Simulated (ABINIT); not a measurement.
Two runs on KZnF3 (Pm-3m).

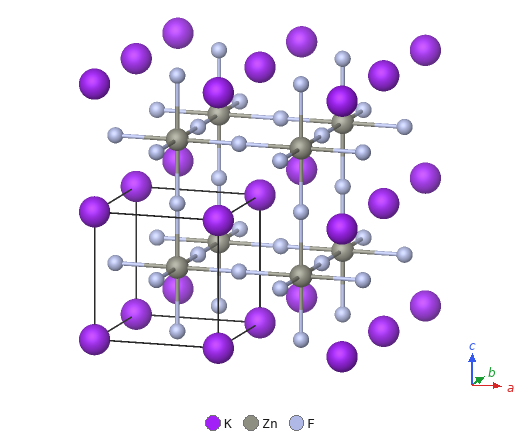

The structure (potassium purple, zinc grey, fluorine light blue). 2×2×2 cells are drawn. Some periodic images of atoms are drawn too.

```
K Zn F
1.0
     4.05000    0.00000    0.00000
     0.00000    4.05000    0.00000
     0.00000    0.00000    4.05000
K Zn F
1 1 3
Direct
  0.00000 0.00000 0.00000
  0.50000 0.50000 0.50000
  0.50000 0.50000 0.00000
  0.00000 0.50000 0.50000
  0.50000 0.00000 0.50000
```

The cell and positions come from the Crystallography Open Database and are kept as given unless a step says otherwise.

The first (ABINIT, G0W0 on LDA, norm-conserving files, 2×2×2 mesh, 69 bands, screening to 106.1 eV, Godby-Needs plasmon pole) moved the gap on the mesh from 3.74 eV to 7.91 eV.

Question: What gap does the second give (ABINIT, evGW on LDA, norm-conserving files, 2×2×2 mesh, 69 bands, screening to 106.1 eV, Godby-Needs plasmon pole, carried to self-consistency)?

9.52 eV, that is +1.61 eV from the first. Updating W too weakens the screening and widens the gap further.

The 2×2×2 mesh is coarse for this cell, which bears on the long-range parts of exchange and screening.

This is the ideal cubic cell; many perovskites, halides above all, are cubic only on average, and local tilts or off-centring can widen the gap.

Wall times in the study that this comes from, which may hold more runs than are used here (ABINIT, LDA, KZnF3, 5 atoms, cutoff 36 Ha), all on 4 MPI ranks of Arm Neoverse V1, shared host:

| run | k-mesh | bands | screening cutoff | frequencies | runs | wall time |
| --- | --- | --- | --- | --- | --- | --- |
| SCF | 6×6×6 | – | – | – | 1 | 43 s |
| states at fixed density | 2×2×2 | 75 | – | – | 1 | 20 s |
| screening | 2×2×2 | 69 | 3.9 Ha | plasmon pole | 1 | 8.3 s |
| G0W0 self-energy | 2×2×2 | 69 | 3.9 Ha | plasmon pole | 1 | 5.1 s |
| screening, one cycle | 2×2×2 | 69 | 3.9 Ha | plasmon pole | 7 | 4.7 to 6.9 s each |
| evGW self-energy, one cycle | 2×2×2 | 69 | 3.9 Ha | plasmon pole | 4 | 20 s each |

Each time is that of one step. Some steps read the files of earlier runs, which need not all be listed here.

[Paths, hosts, dates, memory and timing lines, banners, echoed tables and standing remarks are left out of the program output.]

[Logs are printed without paths, hosts, clocks, repeated set-up lines and the standing remarks that a program may print on its own settings, such as how far it seeks lower states.]

[Runs of the session that timed out or met a known fault of the program may be left out.]

[Hosts, paths, dates, database ids (printed as entryN), source tags and the programs' standing remarks are cut or masked in the printed files.]

[G0W0 gaps are taken among the corrected bands and points alone; a level outside them can change the order at an edge.]

[Where the unnamed code stands beside ABINIT at settings called matched, ABINIT's density can come from a denser mesh and the files from another edition; pairs whose starting gaps differed by over 0.03 eV were left out, so agreement reads better than it is.]
